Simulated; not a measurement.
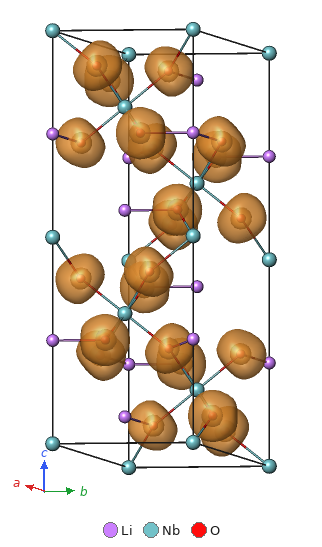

Figure. LiNbO₃. Isosurface of the electron localisation function at 0.7 (orange), seen at an oblique angle. Core shells and regions of very low density are left out. Sticks mark near contacts.

Space group R-3c; a point of a scan over the structure, not its minimum; changed on purpose from its base cell (shift of O5 along [1 0 0], its symmetry partners moved alike: +0.000 A in the relaxed cell; c/a of the conventional cell at fixed volume 2.9981); PAW files of the earlier set (soft_1).

Level of theory: DFT LDA, scalar-relativistic, plane waves, PAW.

Core electrons are frozen (PAW), and the valence fields are smoothed inside the atomic spheres.

Identify the bonds, lone pairs and shells in this picture.

Answer. The ELF exceeds this value in 18 regions wrapped around O (the valence shell of each), counted in one cell of 30 atoms. Regions shared between cells count once. Profiles from the grid: Li–O (1.85 Å): the ELF peaks at about 0.85 in the valence shell of O, 0.6 Å from its nucleus, and falls to about 0.05 next to Li; a largely ionic contact. Nb–O (1.97 Å): the ELF peaks at about 0.80 in the valence shell of O, 0.6 Å from its nucleus, and drops to about 0.25 between the two atoms: no localised pair shows between them.

Does the calculation give a band gap?

Answer. It is gapped, with a Kohn–Sham gap of 2.3 eV on the k-point mesh (the band edges may lie off the mesh, which would make the gap smaller).

The LDA single point behind this (10 atoms in its input) took 14 s of wall time on 2 threads of Arm Neoverse N1, with a peak memory of 0.48 GiB. Command: `dft run input.yaml --threads 2 --pin off --max-ram 4096MiB --backend cpu --events-out ev --progress --plain --runs-dir out`. The host was shared with other jobs. The program was a development build.
